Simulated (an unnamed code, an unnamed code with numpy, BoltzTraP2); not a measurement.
# What limits the mobility in LiC

Estimate the carrier mobilities of LiC from masses, dielectric constants, phonons and deformation potentials.

Calculated with the unnamed code; DFT PBEsol, scalar-relativistic, plane waves, PAW.

### 1. The structure

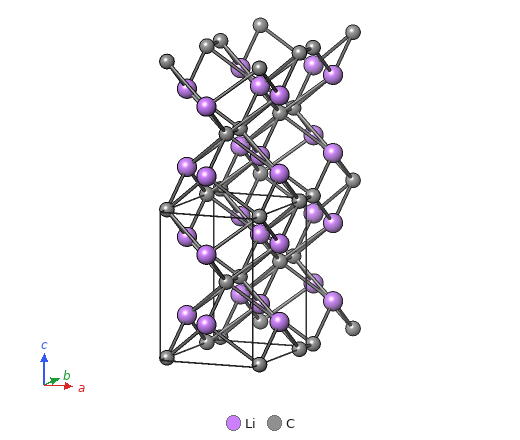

The starting structure, seen slightly off an axis (lithium purple, carbon grey). 1×2×2 cells are drawn. This picture shows the conventional cell, with its axes. Some periodic images of atoms are drawn too.

### 2. Run at the given cell

The cell keeps its given size, so that the results do not carry the functional's error in volume. The ions relax in it.

Contents of input.yaml:

```yaml
crystal:
  lattice:
    - [-1.826, 2.4156, 2.7172]
    - [1.826, -2.4156, 2.7172]
    - [1.826, 2.4156, -2.7172]
  atoms:
    - { symbol: Li, position: [0.736, 0.236, 0.5] }
    - { symbol: Li, position: [0.264, 0.764, 0.5] }
    - { symbol: C, position: [0.1269, 0.0, 0.1269] }
    - { symbol: C, position: [0.8731, 0.0, 0.8731] }
kpoints:
  mp_grid: { grid: [8, 8, 8] }
hamiltonian:
  xc: pbesol
scf:
  occupations: { method: gaussian, width: 0.02 }
output:
  forces: true
  stress: true
  eigenvalues: true
  populations: true
relax:
  adjacent_minimum: "off"
  f_tol: 0.001
  max_steps: 60
```

The run is started by

```bash
dft run input.yaml --threads 2 --pin off --max-ram 5120MiB --backend cpu --events-out ev --progress --plain --runs-dir out
```

Numbers of over 12 decimals in the logs are rounded to 6 here.

What it wrote:

```text
[...]
atoms:
    - { symbol: Li, position: [0.738279, 0.238279, 0.5] }
    - { symbol: Li, position: [0.261721, 0.761721, 0.500000] }
    - { symbol: C, position: [0.130223, 0, 0.130223] }
    - { symbol: C, position: [0.869777, 0, 0.869777] }
--- Löwdin populations: 4 sites ---
  site symbol       q [e]
     0     Li      2.3160
     1     Li      2.3160
     2      C      4.6233
     3      C      4.6233
  spilling = 0.008677 (of n_electrons = 14.000000)
[key lines of the parts left out:]
SCF converged after 6 iterations
Free energy (F): -899.102021 eV
Fermi energy:    2.545160 eV
P = ⅓ Tr σ = -1.8501 GPa (-18.501 kbar)
```

Run time: 6.6 s. Hardware: 2 threads of Arm Neoverse V2, shared host; peak memory 0.35 GiB.

The steps of the relaxation:

```csv
step,energy less that of the first step (eV),largest force component (eV/Å)
1,0.0000,2.7403
2,-0.0423,0.3487
3,-0.0431,0.0235
4,-0.0431,0.0007
5,-0.0431,0.0007
```

Forces are held to the 8 operations that the run works with; a distortion that breaks them can't arise in this run.

The atoms that moved most (Å):

```csv
atom,dx,dy,dz,length
C4,0.000,-0.016,0.000,0.016
C3,0.000,0.016,0.000,0.016
Li1,0.000,0.000,0.012,0.012
Li2,0.000,0.000,-0.012,0.012
```

Final coordinates:

```xyz
4
Lattice="-1.8260 2.4156 2.7172 1.8260 -2.4156 2.7172 1.8260 2.4156 -2.7172" Properties=species:S:1:pos:R:3 pbc="T T T"
Li    0.0000    2.4156    1.2949
Li    1.8260    0.0000    1.4223
C     0.0000    0.6291    0.0000
C     0.0000    4.2021    0.0000
```

This step gave:

| Quantity | Value |
| --- | --- |
| free energy | -899.1020 eV |
| pressure | -1.850 GPa |
| energy per atom | -224.7755 eV |
| volume per atom | 11.99 Å³ |
| VBM k | 0.25, 0.25, 0.25 |
| CBM k | 0, 0, 0 |
| gap on the ground-state mesh | 3.239 eV |
| direct gap on the ground-state mesh | 3.554 eV |

The relaxation ends 11 meV an atom lower, with a largest force component of 7.3e-4 eV/Å.

### 3. Curvature at the band edges

The curvature is taken from levels at small steps around each extremum, in 13 directions and at two step lengths.

Contents of input.yaml:

```yaml
crystal:
  lattice:
    - [-1.826, 2.4156, 2.7172]
    - [1.826, -2.4156, 2.7172]
    - [1.826, 2.4156, -2.7172]
  atoms:
    - { symbol: Li, position: [0.7382793381, 0.2382793381, 0.5] }
    - { symbol: Li, position: [0.2617206619, 0.7617206619, 0.5] }
    - { symbol: C, position: [0.1302225076, 0.0, 0.1302225076] }
    - { symbol: C, position: [0.8697774924, 0.0, 0.8697774924] }
kpoints:
  mp_grid: { grid: [8, 8, 8] }
hamiltonian:
  xc: pbesol
scf:
  occupations: { method: gaussian, width: 0.01 }
  n_extra_bands: 10
output:
  eigenvalues: true
  eigenstates:
    kpoints:
      - [0.0, 0.0, 0.0]
      - [-0.002324935, 0.002324935, 0.002324935]
      - [0.003075637, -0.003075637, 0.003075637]
      - [0.003459646, 0.003459646, -0.003459646]
      - [0.000530827, -0.000530827, 0.003818782]
      - [-0.003818782, 0.003818782, -0.000530827]
      - [0.000802362, 0.004090317, -0.000802362]
      - [-0.004090317, -0.000802362, 0.004090317]
      [... 257 more points cut here ...]
checkpoint:
  read: start.run
  write: ck
  compress: false
  write_wavefunctions: false
  write_every: 100000
```

What it wrote:

```text
Warning: checkpoint.read: basis.xc_grid differs: saved 2, current 1 (points along each axis for each point of the dense box; where the key is left out runs that use forces, runs that use the stress, dielectric runs by a finite field, finite-displacement phonons, runs of phonons.displacement_patterns under a GGA or a meta-GGA, phonons by method: dfpt, dielectric runs by the response, runs on support functions, runs on [...]
[...]
--- Band table (eV; the first three rows and the last of 95) ---
  k-point 0: bands = [... 3 lower, -1.2877, -0.9530, 0.4892, 0.6106, 4.1646, 7.3362, 8.3659, 10.5390, ... 6 higher]
  k-point 1: bands = [... 3 lower, -1.7380, -0.5077, 0.2930, 0.4298, 4.4916, 6.8054, 8.6372, 10.3246, ... 6 higher]
  k-point 2: bands = [... 3 lower, -2.1570, -0.5018, -0.1013, 0.4352, 5.2398, 5.6043, 9.2988, 10.6175, ... 6 higher]
  k-point 94: bands = [... 3 lower, -2.9883, -1.2266, -0.2310, 0.0239, 7.8950, 8.4846, 8.5418, 10.1253, ... 6 higher]
[key lines of the parts left out:]
SCF converged after 6 iterations
Free energy (F): -899.102052 eV
Fermi energy:    2.545169 eV
```

The job ended after 4.2 s (2 threads; peak memory 0.34 GiB; 8.1 s of CPU time).

This step gave:

```yaml
free_energy: -899.1021 eV
gap: 3.239 eV
least_direct_gap_at_the_extrema: 3.554 eV
```

Principal masses from central differences at 0.008 and 0.03 1/Å; none where several bands meet, where no mass tensor could be fitted or where the gap at the point is too small for a parabola. Band extrema:

```csv
band,point,k1,k2,k3,valleys in the zone,degeneracy,E - E_VBM (eV),direct gap there (eV),m1 (m_e),m2 (m_e),m3 (m_e),DOS mass of one valley (m_e),conductivity mass (m_e),non-parabolicity (1/eV)
conduction,Γ,0,0,0,1,1,3.239,3.554,0.459,0.494,1.31,0.667,0.604,-
conduction,T,0,0,-0.5,2,1,3.354,3.554,0.628,0.886,0.909,0.797,0.785,-
conduction,R,0,-0.5,0,2,1,3.479,4.342,0.458,1.27,1.66,0.986,0.838,-
valence,W,0.25,0.25,0.25,2,1,0,3.996,0.864,3.73,4.74,2.48,1.83,-
valence,"(0.16,-0.16,0.37)",0.1613,-0.1613,0.3658,4,1,-0.0661,4.859,0.874,3.67,4.62,2.46,1.84,-
```

The refined gap is 3.239 eV, within a few meV of the value on the ground-state mesh.

### 4. Deformation potentials

Levels of different cells share no zero. Differences between bands need none; single edges are taken against the potential at the nuclei and a deep semicore band.

This step: DFT PBEsol, scalar-relativistic, plane waves, PAW (unnamed code with numpy post-processing).

Numbers from this step:

* conduction volume potential: 4.604 eV, from the deepest semicore band
* valence volume potential: 2.732 eV, from the deepest semicore band
* longitudinal constants: 66.8, 151.3, 77.8 GPa, along x, y and z of the run's Cartesian frame, ions relaxed
* modulus for uniform scaling (Voigt): 38.2 GPa
* bulk modulus: 34.1 GPa
* volume deformation potential of the gap: 1.872 eV, dE_gap/dlnV
* pressure coefficient of the gap: -59.7 meV/GPa

Central differences at +-0.005; hydro per unit volume strain; mean over a degenerate set; potential at the nuclei: smooth potential under a Gaussian of 0.2 Å, mean over atoms; neither reference gives absolute potentials. Deformation, by row:

```csv
strain,band,point,kx (Å⁻¹),ky (Å⁻¹),kz (Å⁻¹),"dE/d(strain), from the electrostatic potential at the nuclei (eV)",the same from the deepest semicore band (eV),lowest branch less the mean (eV),highest branch less the mean (eV)
hydro,conduction,Γ,0,0,0,3.517,4.604,-,-
hydro,conduction,T,0.86,-0.65,0,2.681,3.768,-,-
hydro,conduction,R,0.86,0,-0.578,3.515,4.603,-,-
hydro,valence,W,0.86,-0.65,-0.578,1.645,2.732,-,-
xx,conduction,Γ,0,0,0,6.283,7.317,-,-
xx,conduction,T,0.86,-0.65,0,3.328,4.362,-,-
xx,conduction,R,0.86,0,-0.578,3.739,4.773,-,-
xx,valence,W,0.86,-0.65,-0.578,1.068,2.102,-,-
yy,conduction,Γ,0,0,0,2.973,4.052,-,-
yy,conduction,T,0.86,-0.65,0,4.746,5.825,-,-
yy,conduction,R,0.86,0,-0.578,1.455,2.534,-,-
yy,valence,W,0.86,-0.65,-0.578,0.559,1.639,-,-
zz,conduction,Γ,0,0,0,1.281,2.436,-,-
zz,conduction,T,0.86,-0.65,0,-0.058,1.096,-,-
zz,conduction,R,0.86,0,-0.578,5.367,6.521,-,-
zz,valence,W,0.86,-0.65,-0.578,3.211,4.366,-,-
```

One per cent more volume, by uniform scaling, moves the gap of 3.24 eV by +19 meV.

### 5. Zone-centre phonons and dielectric response

The response to fields and displacements at Γ gives ε∞, the Born charges and the optical modes.

This step: DFT PBEsol, scalar-relativistic, plane waves, PAW (unnamed code).

input.yaml, the sections that differ from step 3:

```yaml
scf:
  occupations: { method: fixed }
output:
  eigenvalues: true
phonons:
  method: dfpt
  dielectric: true
  rigid_motions: translations
# crystal, kpoints, hamiltonian: as in step 3
# checkpoint: removed
```

What it wrote:

```text
[...]
Crystal: 4 atoms, lattice volume = 47.941 Å³
Basis set: ecut = 420 eV, 923 PW (Γ), exchange–correlation on 60×60×60 points (8 copies of the dense FFT grid, shifted against one another)
Bands: 11, of which v1, the nominal top of the filled ones, is band 7 counted from 1 (6 counted from 0)
Symmetry: 8 space group operations
k-points: 260 of 512 (irreducible under 1 space group operation, time reversal used)
[...]
optical modes at Γ + LO–TO along q̂ = [1.0000, 0.0000, 0.0000]:
      ω (cm⁻¹)  modes    IR ((D/Å)²/amu)
[...]
optical modes at Γ + LO–TO along q̂ = [0.0000, 1.0000, 0.0000]:
      ω (cm⁻¹)  modes    IR ((D/Å)²/amu)
[...]
optical modes at Γ + LO–TO along q̂ = [0.0000, 0.0000, 1.0000]:
      ω (cm⁻¹)  modes    IR ((D/Å)²/amu)
[...]
403.95      1             8.5251
        434.57      1             0.0000
        497.67      1             9.5701
       1879.96      1             0.0000
[key lines of the parts left out:]
SCF converged after 7 iterations
Free energy (F): -899.102021 eV
Fermi energy:    0.925652 eV
```

Elapsed: 59 s, on 2 threads; peak memory 0.79 GiB; 1.9 min of CPU time.

This step gave:

```
free energy : -899.1020 eV
point group : mmm
```

ε∞:

```
2.97 0.00 0.00
0.00 3.75 0.00
0.00 0.00 3.21
```

ε₀ (ions relaxed, fixed cell):

```
6.88 0.00 0.00
0.00 6.08 0.00
0.00 0.00 6.91
```

Born charge (rows field, columns displacement) (e), principal values of the symmetric part by kind of site:

```csv
atom,atoms with these values,low,middle,high,mean
Li1,2,0.9015,0.9551,0.9672,0.9413
C3,2,-0.9672,-0.9551,-0.9015,-0.9413
```

In full for C3:

```
-0.9672  0.0000  0.0000
 0.0000 -0.9015  0.0000
 0.0000  0.0000 -0.9551
```

Transverse modes. Lines of the infrared spectrum (strongest = 100):

```csv
position (cm⁻¹),label,"IR intensity ((D/A)^2/amu), degenerate modes summed, relative"
266,B3g,0.0
289,B2g,0.0
320,B1g,0.0
334,B3u,100
339,B1u,98
393,B3g,0.0
404,B2u,87
435,Ag,0.0
1880,Ag,0.0
```

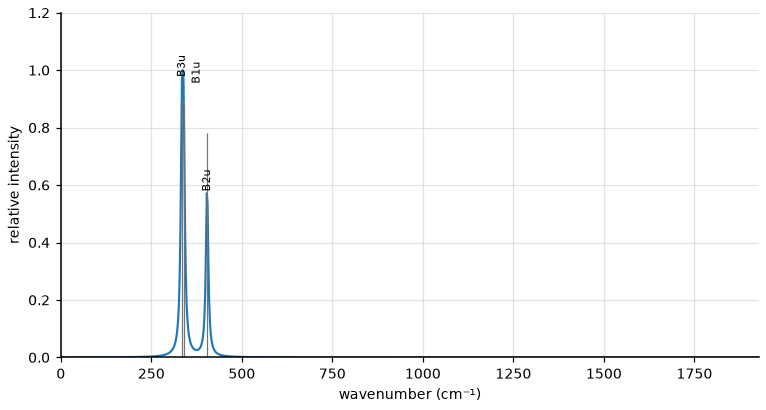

The infrared spectrum, broadened with Lorentzians of width 8 cm⁻¹; bars mark the lines.

No LO-TO term; unit eigenvectors of the mass-weighted matrix. Modes at Γ, with each element's share of the kinetic energy:

```csv
mode,frequency (cm⁻¹),symmetry,Li %,C %
1,0.0,-,37,63
2,0.0,-,37,63
3,0.0,-,37,63
4,266.3,B3g,0,100
5,289.4,B2g,100,0
6,320.4,B1g,0,100
7,334.5,B3u,63,37
8,339.2,B1u,63,37
9,392.9,B3g,100,0
10,404.0,B2u,63,37
11,434.6,Ag,100,0
12,1880.0,Ag,0,100
```

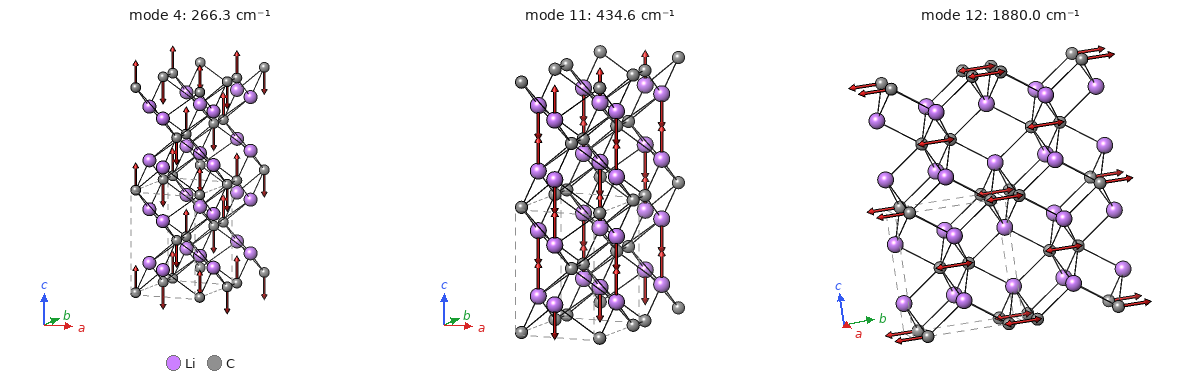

Displacement patterns of modes 4, 11 and 12 at Γ; arrows are exaggerated. 1×2×2 conventional cells are drawn. Some periodic images of atoms are drawn too.

The ions raise the dielectric constant from 3.31 to 6.62, as means over the axes. At Γ itself the modes leave out the LO-TO term; with it the longitudinal polar modes lie above their transverse partners.

### 6. Models fed with these numbers

The masses and dielectric data now enter closed formulas: Feynman's polaron for polar coupling, and, with the potentials and the stiffness, relaxation times for acoustic, polar and impurity scattering.

This step: DFT PBEsol, scalar-relativistic, plane waves, PAW (unnamed code with numpy post-processing).

Parabolic valleys; elastic rates added, polar scattering with in-scattering (Rode's ladder). Electrons at 300 K, model:

```csv
n = N_ionised (cm^-3),mobility (cm²/Vs),|S| (uV/K),conductivity (S/cm),power factor (uW/cm K²)
1.00e15,76.5,984,0.0123,0.0119
1.00e16,74.9,787,0.12,0.0742
1.00e17,67.3,593,1.08,0.379
1.00e18,48.2,405,7.73,1.27
1.00e19,31.1,220,49.9,2.41
1.00e20,22.2,82,356,2.41
```

Isotropic Froehlich model, one effective LO mode; binding, v, w, mass and radius near 0 K, while the mobility takes v and w at 300 K. Polarons, by row:

```csv
carrier,Froehlich alpha,alpha hw (meV),Feynman binding energy (meV),v,w,model mass v²/w² (band masses),radius (Å),Hellwarth mobility at 300 K (cm²/Vs)
electron,1.81,114,117,3.17,2.7,1.38,17.7,28.8
hole,3.5,220,233,3.5,2.41,2.1,6.32,3.12
```

300 K, model. The mobility, electron, mobility by carriers:

```csv
carriers (cm^-3),"mobility, electron, mobility (cm²/Vs)"
1.0e15,76.5
1.0e16,74.9
1.0e17,67.3
1.0e18,48.2
1.0e19,31.1
1.0e20,22.2
```

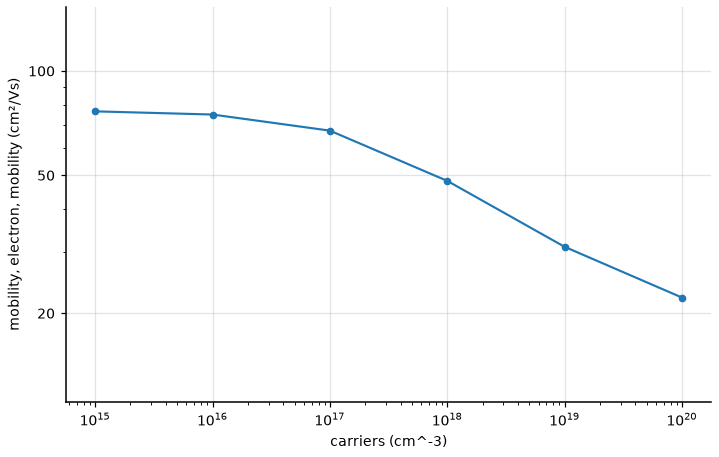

Mobility, electron, mobility against carriers.

Models at n = N_ionised = 1e16 cm^-3; no intervalley or optical deformation scattering. Electron mobility against temperature; values in cm²/Vs:

```csv
temperature (K),Hellwarth polaron,acoustic,polar optical,impurity,total
100,1580,4490,14500,3580,1320
150,197,2450,1250,5710,607
200,73.4,1590,345,8050,250
300,28.8,865,85.7,13200,74.9
400,18.4,562,41,18900,37.5
500,14.2,402,26.3,25100,24.5
700,10.5,243,16.3,38600,15.1
```

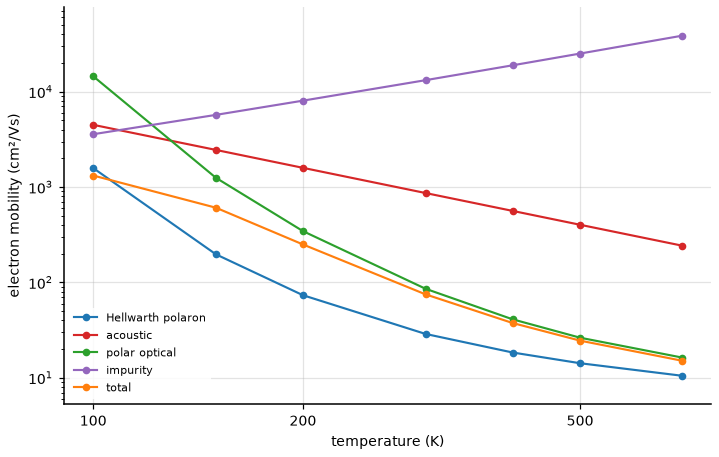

Electron mobility, plotted against temperature.

Models at n = N_ionised = 1e16 cm^-3; no intervalley or optical deformation scattering. The hole mobility, Hellwarth polaron by temperature:

```csv
temperature (K),"hole mobility, Hellwarth polaron (cm²/Vs)"
100,173
150,21.5
200,7.97
300,3.12
400,2.02
500,1.59
700,1.24
```

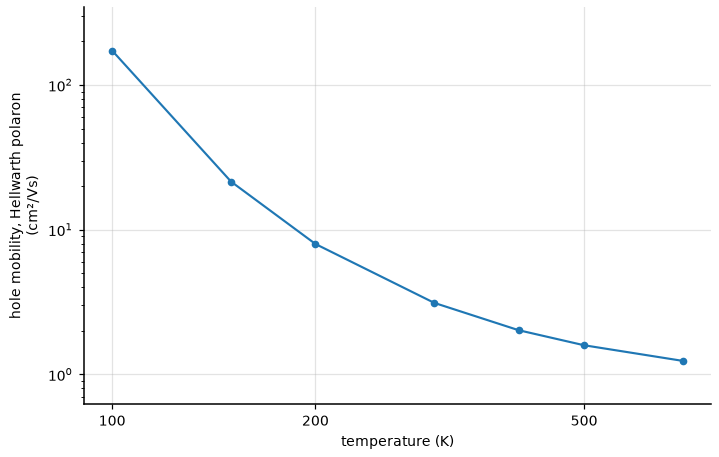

Hole mobility, Hellwarth polaron, plotted against temperature.

Formulas: α = (e²/4πε₀ħ)(1/ε∞ − 1/ε₀)√(m/2ħω) with the density-of-states mass of one valley; Feynman's variational v and w at temperature (Ōsaka), with Hellwarth's mobility on the conductivity mass; acoustic rate ∝ D² kT g(E)/C; Brooks–Herring impurities; elastic rates added at each energy, and the polar term solved with its in-scattering on Rode's ladder of energies E ± ħω; hydrogenic level 13.6 eV · m/ε₀² on the conductivity mass. The relaxation-time rows were computed again from the same inputs, since a first pass had left out the in-scattering and read low.

The models took:

| Item | Value |
| --- | --- |
| masses from | DFT PBEsol, scalar-relativistic, plane waves, PAW  |
| coupling from | DFT PBEsol, scalar-relativistic, plane waves, PAW  |
| ε∞ | 3.313  |
| ε static | 6.622  |
| LO energy | 62.83 meV, effective (Hellwarth-Biaggio B) |
| longitudinal modulus | 98.6 GPa |
| potential reference | deepest semicore band  |
| electron DOS mass | 0.667 m_e, one valley and band |
| electron conductivity mass | 0.604 m_e |
| electron valleys or bands | 1  |
| electron deformation potential | 4.6 eV (0.5 at least) |
| hole DOS mass | 2.48 m_e, one valley and band |
| hole conductivity mass | 1.83 m_e |
| hole valleys or bands | 2  |

### 7. Outcome

```
electron polaron                           : α = 1.81, binding 117 meV, Hellwarth mobility (polar modes) 28.8 cm²/Vs at 300 K
hole polaron                               : α = 3.5, binding 233 meV, Hellwarth mobility (polar modes) 3.12 cm²/Vs at 300 K
electron mobility, model, 300 K, 1e17 cm⁻³ : 67.3 cm²/Vs
```

What this shows: The relaxation-time mobilities include in-scattering, computed again from the inputs after a first pass without it. Both carriers couple with intermediate strength, and form large polarons of raised mass. No relaxation-time mobility is given for the hole: its polar coupling is too strong for a scattering picture. The continuum model cannot tell whether a carrier traps itself on a few atoms, as holes do in many halides and oxides. Two models stand side by side: the polaron model dresses the carrier and counts polar modes alone, while the relaxation-time model keeps the bare mass and adds acoustic and impurity scattering, so their mobilities need not agree. Hellwarth's formula also reads low where kT is well under the phonon energy, by about 3kT/2ħω. For electrons at 300 K and 1e16 cm⁻³ the polar optical scattering limits the model's mobility. The pressure coefficient in the table follows from the strain along each axis, since pressure strains this cell unevenly. The masses differ strongly by direction, which one averaged mobility hides. These are closed-form models on parabolic, isotropic bands, good for trends. They leave out intervalley, optical deformation and piezoelectric scattering, so where polar coupling is weak the mobilities can be several times too high, for holes up to ten times. Semilocal functionals usually give gaps that are too small, and light masses that are too light along with them. The cell is held at the given size, where this functional leaves a pressure of -1.9 GPa; gaps, masses and elastic constants belong to that cell. Principal masses come from a fit over all directions and scatter against single directions by up to about 15 % where the bands are not parabolic. Below cubic symmetry pressure strains the axes unequally, so the pressure coefficient is built from the potentials along the axes and differs from −a/B.

[Launcher and loader lines and one remark on files are left out of these logs.]

[Logs are printed without paths, hosts, clocks, repeated set-up lines and the standing remarks that a program may print on its own settings, such as how far it seeks lower states.]

[Hosts, paths, dates, database ids (printed as entryN), source tags and the programs' standing remarks are cut or masked in the printed files.]
